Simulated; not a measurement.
Atomic calculation for Mo⁺

Mo⁺ (Z = 42, 41 electrons) in the configuration [Kr] 4d5 (high spin). Computed at this level: scalar-relativistic Kohn-Sham, PBEsol, spin-polarised, spherical densities, point nucleus (the in-house radial solver).

**Input file**
```
Z 42
configuration [Kr] 4d5 5s0 5p0
relativity scalar-relativistic
functional pbe_sol,pbe_sol
spin polarised
nucleus point
c 137.035999084
```

Energies in input and log are in hartree, lengths in bohr.

Launched within a batch (the task file carries these settings):
```bash
python <driver script> task.json out
```

**The program's output**
```
1s      1   1.0000        -728.23922105
2s      1   1.0000        -103.05772069
2p      1   3.0000         -92.17282271
3s      1   1.0000         -17.72137891
3p      1   3.0000         -14.15638153
3d      1   5.0000          -8.35307337
4s      1   1.0000          -2.63771576
4p      1   3.0000          -1.69432843
4d      1   5.0000          -0.41976662
5s      1   0.0000          -0.38280329
5p      1   0.0000          -0.22728074
1s      2   1.0000        -728.23975234
2s      2   1.0000        -103.03972282
2p      2   3.0000         -92.15934794
3s      2   1.0000         -17.71102245
3p      2   3.0000         -14.14480189
3d      2   5.0000          -8.33571421
4s      2   1.0000          -2.53924403
4p      2   3.0000          -1.58442632
4d      2   0.0000          -0.29717073
5s      2   0.0000          -0.28887507
5p      2   0.0000          -0.15274907
Etot -4046.332474277594
Ekin 4171.810960341345
Encl -9744.757507212822
Eh 1647.9104323057002
Exc -121.29635971181676
err 3.490645994418632e-09
it 14
```

**Slater integrals of the outer shells (hartree)**

| integral | value |
| --- | --- |
| F0(4d,4d) | 0.4891 |
| F2(4d,4d) | 0.2394 |
| F4(4d,4d) | 0.1542 |
| F0(4d,4p) | 0.5754 |
| F2(4d,4p) | 0.2693 |
| G1(4d,4p) | 0.3290 |
| G3(4d,4p) | 0.1987 |
| F0(4d,4s) | 0.5943 |
| G2(4d,4s) | 0.2290 |
| F0(4d,3d) | 0.6753 |
| F2(4d,3d) | 0.1081 |
| F4(4d,3d) | 0.0449 |
| G0(4d,3d) | 0.0337 |
| G2(4d,3d) | 0.0375 |
| G4(4d,3d) | 0.0282 |
| F0(4d,5s) | 0.3372 |
| G2(4d,5s) | 0.0799 |
| F0(4p,4p) | 0.7243 |
| F2(4p,4p) | 0.3795 |
| F0(4p,4s) | 0.7627 |

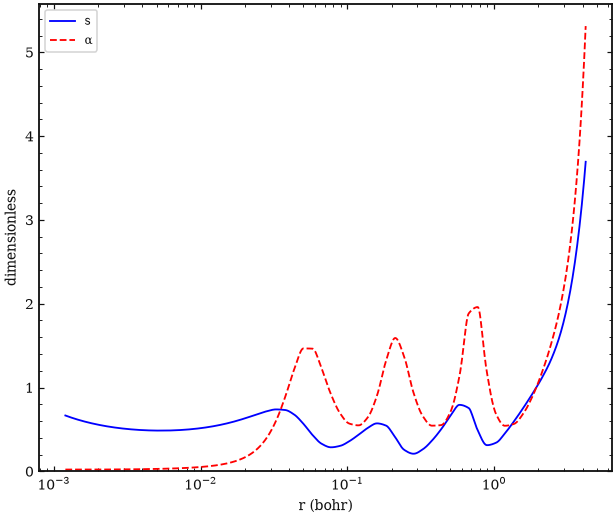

**Figure 1.** The reduced density gradient s and the kinetic indicator α = (τ − τW)/τunif, the ingredients of GGAs and meta-GGAs. s starts near 0.67 at the inner end, has maxima between the shells at r = 0.033 bohr (0.74), 0.16 bohr (0.57) and 0.58 bohr (0.79), and grows in the tail, to 3.7 at 4.2 bohr. α peaks at r = 0.050 bohr (1.5), 0.21 bohr (1.6) and 0.77 bohr (2.0), where shells overlap, and is small where one s orbital dominates. In the tail α rises again, to 5.3 at the end, as it does where the highest occupied level has l > 0.

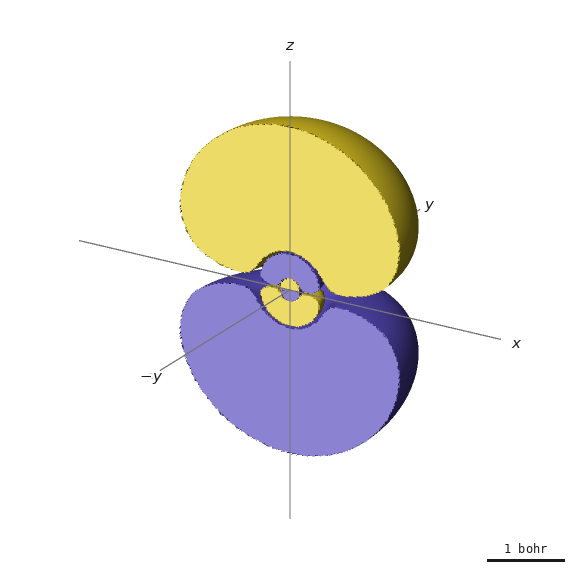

**Figure 2.** One occupied orbital of down spin is shown. The surface of constant |ψ| that holds about 95 % of the electron is drawn, yellow where ψ is positive and blue where it is negative, with the half in front of the xz plane cut away and the cut face painted. The radial function comes from the spherical calculation and is multiplied by a real spherical harmonic; the overall sign is chosen so that the largest lobe of P(r) is positive; at the scalar-relativistic level it is the large component. It is 4p(z) of down spin. It has the nodal plane xy and 2 radial nodes, at r = 0.160 and 0.523 bohr. The outermost maximum of P² lies at 1.07 bohr, ⟨r⟩ = 1.23 bohr, 90 % of the charge lies within 1.83 bohr, and the eigenvalue is −43.1 eV, with 3 electrons in the shell for this spin.

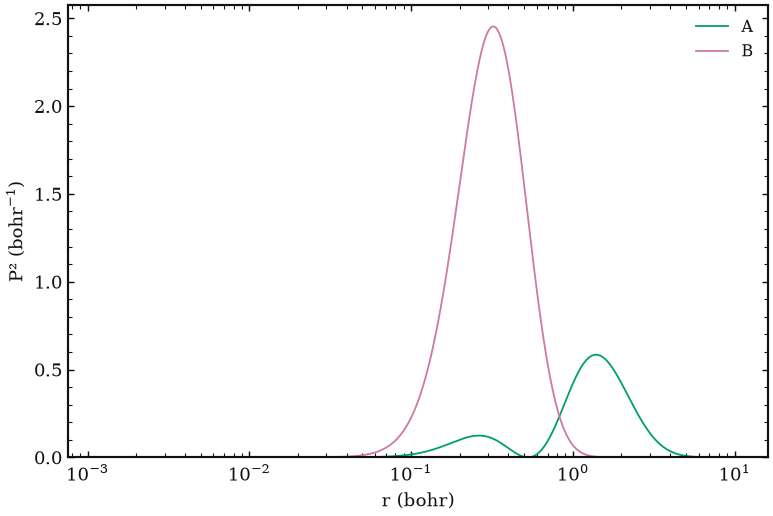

**Figure 3.** The radial probability densities P² of 4d up and 3d up. A is 4d up; B is 3d up. 3d up: outer maximum at 0.322 bohr, ⟨r⟩ = 0.416 bohr, 0 nodes, eigenvalue −227.3 eV; 4d up: outer maximum at 1.39 bohr, ⟨r⟩ = 1.87 bohr, 1 node, eigenvalue −11.4 eV.

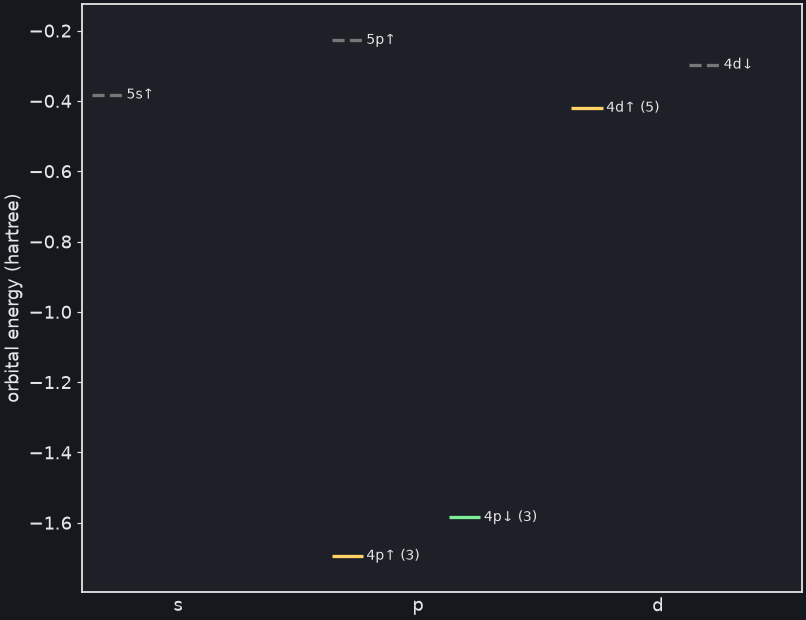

**Figure 4.** The outer levels are drawn (occupations in brackets, up spins at the left of each column and down spins at the right, empty levels dashed). The highest occupied level is 4d up at −0.420 hartree. From the top down the occupied levels run 4d up (−0.420 hartree), 4p down (−1.58 hartree), 4p up (−1.69 hartree). The lowest empty level drawn is 5s up at −0.383 hartree. The largest exchange splitting (down less up) among the shells drawn in both spins is that of 4d, 0.123 hartree. The semi-empirical ionisation energy (NIST) is 16.2 eV; minus the highest level, 11.4 eV, lies 29 % below it, as is usual for a semilocal functional, whose potential decays too fast.

**Summary**

- outcome: converged
- total energy: −4046.3325 hartree
- kinetic energy: 4171.8110 hartree
- electron–nucleus energy: −9744.7575 hartree
- Hartree energy: 1647.9104 hartree
- exchange–correlation energy: −121.296360 hartree
- radius at density 0.001 e/bohr³: 3.94 bohr
- SCF iterations: 14
- hardware: 1 thread of Arm Neoverse N1, 77 GiB of memory available, shared host

The run behind this took 0.27 s of wall time on one thread of Arm Neoverse N1. The machine was shared with other jobs, which can slow a run.
